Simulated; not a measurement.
## TiO2 (Anatase, I4_1/amd): largest Born charge in size, a third of the trace against strain, fitted and tested on a withheld row

System: TiO2 (Anatase, I4_1/amd), 4 O and 2 Ti in the cell. From the study “TiO2 (Anatase, I4_1/amd): modes against biaxial strain in the (001) plane, that of a and b”.

Method: DFT PBEsol, scalar-relativistic, plane waves, PAW; PAW set soft_1. Settings shared by all rows: cutoff 420 eV. The PAW files were made for PBE; the program adapts parts of them to the functional of the run, but their partial waves stay those of PBE, an approximation that was not tested in this session. Only the zone centre was solved, so an instability at another wavevector cannot show here.

Stress is positive in compression; energies are extrapolated to zero smearing, and E0 is that at rest; the axis is the normal of the plane; imaginary frequencies occur in the series; the edges not held and the atoms are relaxed in each cell.

Results; the value marked ? is withheld:

| strain (%) | largest Born charge in size, a third of the trace (e) |
| --- | --- |
| -4 | 6.0989 |
| -3 | 6.1608 |
| -2 | 6.2122 |
| -1 | 6.2506 |
| 0 | 6.2744 |
| 1 | ? |
| 2 | 6.2822 |
| 3 | 6.2708 |
| 4 | 6.2520 |

**Question.** What largest Born charge in size, a third of the trace should the row at strain = 1 % hold? Fit a suitable law to the other rows.

**Law.** No simple law fixes how Z* follows the strain; it is smooth while the state stays the same, so a cubic is fitted. In symbols, Z* = c0 + c1 x + c2 x² + c3 x³, x in %, with largest Born charge in size, a third of the trace in e.

**Fit.** Least squares on 8 rows gives c0 = 6.2727, c1 = 0.016941, c2 = -0.0061458 and c3 = 1.3982e-4.

| strain (%) | computed | fit | computed − fit |
| --- | --- | --- | --- |
| -4 | 6.0989 | 6.09765 | 0.00125 |
| -3 | 6.1608 | 6.16279 | -0.00199 |
| -2 | 6.2122 | 6.21312 | -0.00092 |
| -1 | 6.2506 | 6.24947 | 0.00113 |
| 0 | 6.2744 | 6.27270 | 0.00170 |
| 2 | 6.2822 | 6.28312 | -0.00092 |
| 3 | 6.2708 | 6.27199 | -0.00119 |
| 4 | 6.2520 | 6.25108 | 0.00092 |

At zero strain Z* changes by 0.27 % for each percent of strain.

**Prediction.** At strain = 1 % the law predicts 6.28364 e. The computed value is 6.2844 e, 0.00076 above the prediction (under 0.1 % of it). The row lies between fitted rows, so this is an interpolation. The miss is smaller than the rms residual of the fit, 0.00130.

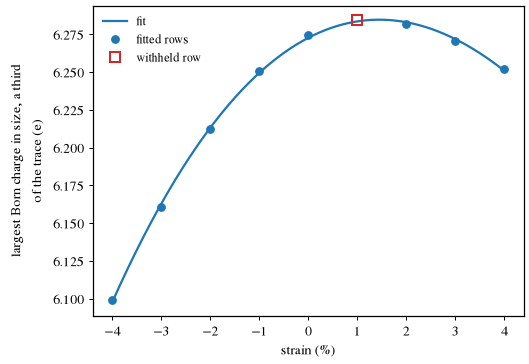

The rows, the fitted law and the withheld row.

Wall times in the study that this comes from, which may hold more runs than are used here (PBEsol, TiO2, 6 atoms, cutoff 420 eV), all on 4 threads of Arm Neoverse V1, shared host:

| run | k-mesh | runs | wall time |
| --- | --- | --- | --- |
| cell relaxation | 10×10×10 | 1 | 18 s |
| cell relaxation | 12×12×12 | 9 | 28 to 47 s each |
| DFPT phonons | 12×12×12 | 9 | 9.4 to 11 min each |

[Hosts, paths, dates, database ids (printed as entryN), source tags and the programs' standing remarks are cut or masked in the printed files.]
